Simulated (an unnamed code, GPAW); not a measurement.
# WSO (model structure): second-harmonic generation and kin

How strongly does WSO (model structure) double the frequency of light? The cell was made here by substitution or stacking, whether or not such a phase is known. The cell is first relaxed with the unnamed code.

Main program and level: GPAW 26.7.0; DFT, PBE, plane-wave PAW (GPAW data sets), scalar-relativistic, independent-particle second-harmonic generation.

**1. The starting structure**

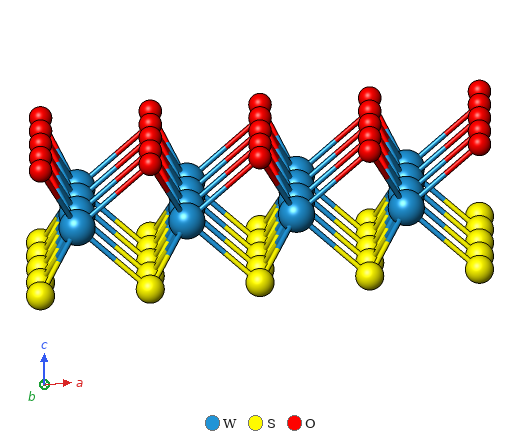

Start, viewed nearly edge on; tungsten blue, sulfur yellow, oxygen red. 4×4×1 cells are drawn. Bonds to atoms that aren't drawn are left out. Some periodic images of atoms are drawn too.

The cell holds 3 atoms: 1 W, 1 S and 1 O. Cell: a = 2.860 Å, b = 2.860 Å, c = 29.470 Å, α = 90.0°, β = 90.0°, γ = 60.0°. The S of the upper face replaced by O in a single layer of WS2. Vacuum lies along c. The height across the vacuum is the one that the program set for its solve, not the one typed.

**2. Relaxation**

The structure was built or cut out here, so it is relaxed before any spectrum is computed.

This step: DFT, PBE, plane-wave PAW, default files, scalar-relativistic, relaxation (unnamed code).

Input file input.yaml:

```yaml
crystal:
  lattice:
    - [2.8600274251, 0.0, 0.0]
    - [1.4300137125, 2.4768564056, 0.0]
    - [0.0, 0.0, 19.130357]
  atoms:
    - { symbol: W, position: [0.3333333333, 0.3333333333, 0.49911008] }
    - { symbol: S, position: [0.0, 0.0, 0.4259033] }
    - { symbol: O, position: [0.0, 0.0, 0.5740967] }
  periodic: [true, true, false]
kpoints:
  mp_grid: { grid: [9, 9, 1] }
scf:
  occupations: { method: fermi_dirac, width: 0.05 }
hamiltonian:
  xc: pbe
output:
  forces: true
  stress: true
relax:
  f_tol: 0.02
  max_steps: 50
  cell: {}
```

Command:

```console
$ dft run input.yaml --threads 1 --pin off --max-ram 4096MiB --backend cpu --events-out ev --progress --plain --runs-dir out
```

Numbers of over 12 decimals in the logs are rounded to 6 here.

Log:

```text
[...]
cell:  # Å, volume = 230.5265 Å³
    - [3.005420, 3.0334981706225494e-11, 0]
    - [1.502710, 2.602770, 0]
    - [0, 0, 29.469985]
  atoms:
    - { symbol: W, position: [0.333333, 0.333333, 0.329690] }
    - { symbol: S, position: [-3.383337592464226e-17, 1.1307827102902976e-17, 0.274207] }
    - { symbol: O, position: [-3.536725186191898e-17, 1.1307827102902967e-17, 0.369246] }
[key lines of the parts left out:]
SCF converged after 7 iterations
Free energy (F): -11855.677233 eV
Fermi energy:    -4.855362 eV
P = ½ c Tr σ = -0.0108 N/m
```

The job ended after 34 s (1 thread of Arm Neoverse V2, shared host; peak memory 0.41 GiB).

With the open boundary the program solves in a cell lengthened to 29.5 Å along the normal; volumes below are of that cell.

Step by step:

| step | energy less that of the first step (eV) | largest force component (eV/Å) | volume (Å³) |
| --- | --- | --- | --- |
| 1 | 0.0000 | 12.3849 | 208.76 |
| 2 | -1.8044 | 1.5551 | 229.69 |
| 3 | -1.8596 | 0.0270 | 229.82 |
| 4 | -1.8596 | 0.0009 | 229.98 |
| 5* | -1.8744 | 0.0032 | 229.98 |
| 6 | -1.8744 | 0.0125 | 230.41 |
| 7 | -1.8744 | 0.0068 | 230.53 |
| 8* | -1.8746 | 0.0068 | 230.53 |

Relaxation steps marked * repeat the geometry before them on a plane-wave basis chosen anew for their cell, so energy and pressure can jump there.

Forces are held to the 6 operations that the run works with; a distortion that breaks them can't arise in this run.

```
cell as run  before  after  change
      a (Å)   2.860  3.005  +5.1 %
      b (Å)   2.860  3.005  +5.1 %
```

The atoms that moved most (Å, along periodic axes as changes of fractional coordinates times the final cell, across vacuum about the mean position):

```
atom     dx     dy      dz  length
  W1  0.000  0.000   0.168   0.168
  O3  0.000  0.000  -0.101   0.101
  S2  0.000  0.000  -0.067   0.067
```

Final coordinates:

```cif
data_structure
_symmetry_space_group_name_H-M 'P 1'
_symmetry_Int_Tables_number 1
_cell_length_a 3.0054
_cell_length_b 3.0054
_cell_length_c 29.4700
_cell_angle_alpha 90.000
_cell_angle_beta 90.000
_cell_angle_gamma 60.000
_cell_volume 230.53
loop_
_atom_site_label
_atom_site_type_symbol
_atom_site_fract_x
_atom_site_fract_y
_atom_site_fract_z
_atom_site_occupancy
W1 W 0.33333 0.33333 0.32969 1
S2 S 0.00000 0.00000 0.27421 1
O3 O 0.00000 0.00000 0.36925 1
```

The relaxation ends with a largest force component of 0.0068 eV/Å.

**3. Ground state**

The self-consistent density comes first; it also tells whether there is a gap, which decides the occupations and the need for a Drude term.

This step: DFT, PBE, plane-wave PAW (GPAW data sets), scalar-relativistic, ground state (GPAW 26.7.0).

The cell differs from the one that the last finished run ended in (c 29.470 → 19.130 Å).

Input file gs.py:

```python
from ase import Atoms
from ase.dft.bandgap import bandgap
from gpaw import GPAW, PW, FermiDirac

atoms = Atoms(['W', 'S', 'O'],
              cell=[[3.005419721046, 0.000000000000, 0.000000000000],
                    [1.502709860523, 2.602769827460, 0.000000000000],
                    [0.000000000000, 0.000000000000, 19.130357000000]],
              scaled_positions=[[0.333333333333, 0.333333333333, 0.512267396900],
                                [1.000000000000, 0.000000000000, 0.426797691700],
                                [1.000000000000, 0.000000000000, 0.573202308300]],
              pbc=[True, True, False])
atoms.calc = GPAW(mode=PW(500), xc='PBE', kpts={'size': (9, 9, 1), 'gamma': True},
                  occupations=FermiDirac(0.05), maxiter=150, txt='gs.txt')
print('energy (eV)', atoms.get_potential_energy())
print('Fermi level (eV)', atoms.calc.get_fermi_level())
print('valence electrons', atoms.calc.get_number_of_electrons())
print('gap (eV)', bandgap(atoms.calc, output=None)[0])
print('direct gap (eV)', bandgap(atoms.calc, direct=True, output=None)[0])
atoms.calc.write('gs.gpw')
```

Command:

```console
$ OMP_NUM_THREADS=1 python gs.py
```

Log:

```text
__  _  _
 | _ |_)|_||  |
 |__||  | ||/\| - 26.7.0

Versions:
  Python: 3.12.14
  ASE:    3.29.0
  Numpy:  2.5.5
  Scipy:  1.18.1
  Libxc:  7.0.0

Input parameters:
  mode=PW(ecut=500.0),
  kpts=MonkhorstPack(size=(9, 9, 1), gamma=True),
  maxiter=150,
  occupations=Occupations(name='fermi-dirac', width=0.05, fixmagmom=False),
  xc=XC(name='PBE')

Diagonalizing LCAO Hamiltonian
Converting LCAO to pw mode

           O
[...]
|         18 |         3.352 |     0.000 |
|         19 |         4.265 |     0.000 |

Gap: 1.545 eV
Transition (v -> c):
  (s=0, k=0, n=12, [0.00, 0.00, 0.00]) -> (s=0, k=4, n=13, [0.33, -0.33, 0.00])
Direct/indirect transitions are different
Direct gap: 2.327 eV
Transition at: (s=0, k=0, n=12, [0.00, 0.00, 0.00])
vacuum-level: 4.184  # V

--- standard output ---
energy (eV) -24.305145
Fermi level (eV) -0.658845
valence electrons 26.0
gap (eV) 1.544671
direct gap (eV) 2.326562
[key lines of the parts left out:]
Converged in 15 steps
Free energy:     -24.305145
dipole moment: (-30.714504, -17.733027, -0.090400)  # |e|*Ang
```

Read-outs, printed or worked out from the files:

| Item | Value |
| --- | --- |
| energy | -24.31 eV |
| Fermi energy | -0.6588 eV |
| gap on the k-mesh | 1.545 eV |
| direct gap on the mesh | 2.327 eV |
| electrons | 26 |

There is a gap, 1.54 eV on this mesh (points off the mesh can give less).

**4. Momentum matrix elements**

First the matrix elements, on the mesh without point-group folding.

This step: DFT, PBE, plane-wave PAW (GPAW data sets), scalar-relativistic, bands at fixed density, momentum matrix elements (GPAW 26.7.0).

Input file nlo.py:

```python
from ase.dft.bandgap import bandgap
from gpaw import GPAW, FermiDirac
from gpaw.nlopt.matrixel import make_nlodata

calc = GPAW('gs.gpw').fixed_density(kpts={'size': (19, 19, 1), 'gamma': True}, nbands=35, convergence={'bands': 29},
                                    occupations=FermiDirac(0.001), symmetry={'point_group': False, 'time_reversal': True}, txt='nlo.txt')
print('gap (eV)', bandgap(calc, output=None)[0])
print('direct gap (eV)', bandgap(calc, direct=True, output=None)[0])
print('top band over the Fermi level (eV)', min(calc.get_eigenvalues(kpt=k)[28] for k in range(len(calc.get_ibz_k_points()))) - calc.get_fermi_level())
calc.write('nlo.gpw', mode='all')
make_nlodata('nlo.gpw', ni=1, nf=29).write('mml.npz')
```

Command:

```console
$ OMP_NUM_THREADS=1 python nlo.py
```

Log:

```text
Diagonalizing LCAO Hamiltonian
Converting LCAO to pw mode
convergence criteria:
- Maximum integral of absolute [eigenst]ate change: 4e-08 eV^2 / valence electron
maximum number of iterations: 150

SCF iterations
|iter     |      energy | eigst |  dens |
|iter:   1||             | +2.68 |       |
|iter:   2||             | +1.20 |       |
|iter:   3||             | -0.18 |       |
[...]
|iter:   8||             | -5.71 |       |
|iter:   9||             | -6.68 |       |
|iter:  10||             | -7.41c|       |
SCF steps: 10
  __  _  _
 | _ |_)|_||  |
[...]
Versions:
  Python: 3.12.14
  ASE:    3.29.0
  Numpy:  2.5.5
  Scipy:  1.18.1
  Libxc:  7.0.0

Input parameters:
  mode=PW(ecut=500.0),
  convergence={'bands': 29},
  gpts=array([ 16,  16, 100]),
  kpts=MonkhorstPack(size=(19, 19, 1), gamma=True),
  maxiter=150,
  nbands=35,
  occupations=Occupations(name='fermi-dirac', width=0.001, fixmagmom=False),
  parallel={},
  symmetry=Symmetry(point_group=False),
  xc=XC(name='PBE')

--- standard output ---
gap (eV) 1.582880
direct gap (eV) 2.320472
top band over the Fermi level (eV) 11.970490
Calculating momentum matrix elements for spin channel 0.
```

This step gave:

| Item | Value |
| --- | --- |
| direct gap on the mesh | 2.320 eV |

**5. Second-harmonic generation**

The second-order response, which needs sums over three bands.

This step: DFT, PBE, plane-wave PAW (GPAW data sets), scalar-relativistic, independent-particle second-harmonic generation (GPAW 26.7.0).

Input file shg.py:

```python
import numpy as np
from gpaw.mpi import world
from gpaw.nlopt.basic import NLOData
from gpaw.nlopt.shg import get_shg

nlodata = NLOData.load('mml.npz', comm=world)
w = np.linspace(0.05, 6, 121)
for pol in ['xxy', 'xxz', 'zxx']:
    x = get_shg(nlodata, freqs=w, eta=0.05, pol=pol, eshift=0, gauge='lg', out_name=f'shg_{pol}.npy')
    np.savetxt(f'shg_{pol}.txt', np.c_[w, x[1].real * 1e12, x[1].imag * 1e12], fmt='%.5g', header='eV, Re and Im chi(2) in pm/V')
```

Command:

```console
$ OMP_NUM_THREADS=1 python shg.py
```

Log:

```text

--- standard output ---
Calculating SHG spectrum (in 1 cores).
Calculation in the lg gauge for element xxy.

Calculating SHG spectrum (in 1 cores).
Calculation in the lg gauge for element xxz.

Calculating SHG spectrum (in 1 cores).
Calculation in the lg gauge for element zxx.
```

Read-outs, printed or worked out from the files:

* largest chi(2) component at low energy: 75.31 nm pm/V
* largest chi(2) at a resonance: 555.2 nm pm/V

|χ(2)(−2ω;ω,ω)| against pump photon energy; values in nm pm/V:

```
pump photon energy (eV)   xxy   xxz   zxx
                    0.5  90.5  21.1  17.8
                    1.0   201  43.7  15.5
                    1.5   405  11.7  29.5
                    2.0   224   123  83.9
                    2.5   529   257   423
                    3.0   363   150  96.3
                    3.5   219  95.1   262
                    4.0   185   129   111
                    4.5   170  70.5   168
                    5.0   189   133   122
                    5.5  24.5  46.6  65.0
                    6.0  51.9  66.3  45.3
```

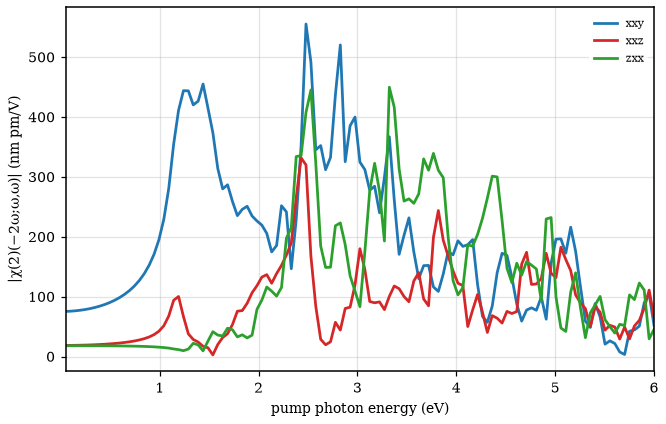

|χ(2)(−2ω;ω,ω)| against pump photon energy.

**6. What came out**

- largest chi(2) component at low energy (second-harmonic generation, xxy): 75.3 nm pm/V

What this shows: The largest component at low energy is 75.3 nm pm/V; the highest resonance of the components run reaches 555 nm pm/V on the program's fine grid, a height that hangs on mesh and broadening. Heights and fine structure depend on the k-mesh and the broadening typed. These are independent-particle sums without local fields or excitons, and a gap that is too small makes χ(2) too large. The scripts print values over the cell's volume; the tables give them times the cell height, 1.91 nm. Spin-orbit coupling is left out although heavy atoms are present. Besides steps told in other documents, this task had 1 run with a known fault of program or setting; those not told in a step above aren't shown.

[Machine, clock and banner lines and Python warnings are left out of the logs.]

[Logs are printed without paths, hosts, clocks, repeated set-up lines and the standing remarks that a program may print on its own settings, such as how far it seeks lower states.]

[Hosts, paths, dates, database ids (printed as entryN), source tags and the programs' standing remarks are cut or masked in the printed files.]
